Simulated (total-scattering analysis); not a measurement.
# Structure factor of glassy 48SiO₂–20Al₂O₃–9CaO–24Na₂O (mol %)

Glassy 48SiO₂–20Al₂O₃–9CaO–24Na₂O (mol %) at 300 K, in a periodic box of 900 atoms; classical molecular dynamics, Buckingham and Coulomb pair potential of Guillot and Sator (Geochim. Cosmochim. Acta 71, 1249 (2007)) with the boron terms of Wang et al. (J. Non-Cryst. Solids 498, 294 (2018)). The density is 2.52 g/cm³. All curves are averages over 8.0 ps. How it was made: 900 atoms placed at random at 2.49 g/cm³, melted at 3300 K for 8 ps, cooled at 200 K/ps. So fast a quench leaves no time for crystals.

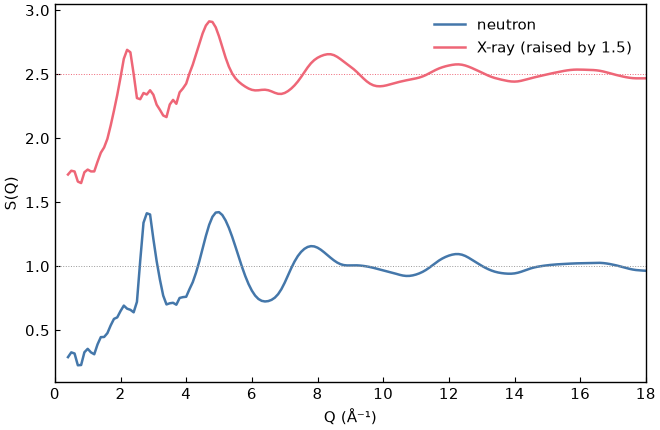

The X-ray curve is highest at Q = 4.74 Å⁻¹ (S ≈ 1.4), the neutron curve at 2.85 Å⁻¹ (S ≈ 1.4). The two differ because they weigh the pairs of atoms differently: Al–Si counts for 6 % with X-rays (at Q = 0, by the numbers of electrons) and 2 % with neutrons, O–O for 20 % and 44 %. The first clear peak of the X-ray curve, at 2.23 Å⁻¹, stands for a repeat length of 2π/Q = 2.82 Å.

| pair (the largest shares) | share for X-rays at Q = 0 (%) | share for neutrons (%) |
| --- | --- | --- |
| O–O | 19.7 | 44.3 |
| Si–O | 17.6 | 16.1 |
| Na–O | 13.6 | 13.9 |
| Al–O | 13.6 | 11.1 |
| Na–Si | 6.1 | 2.5 |
| Al–Si | 6.0 | 2.0 |

Unless a measurement is named, the values are calculated.

Run time: 2.7 min on 1 thread of Arm Neoverse V1, shared host (LAMMPS, dynamics of 37151 steps in all, Na64Ca12Al54Si65O255, 900 atoms).
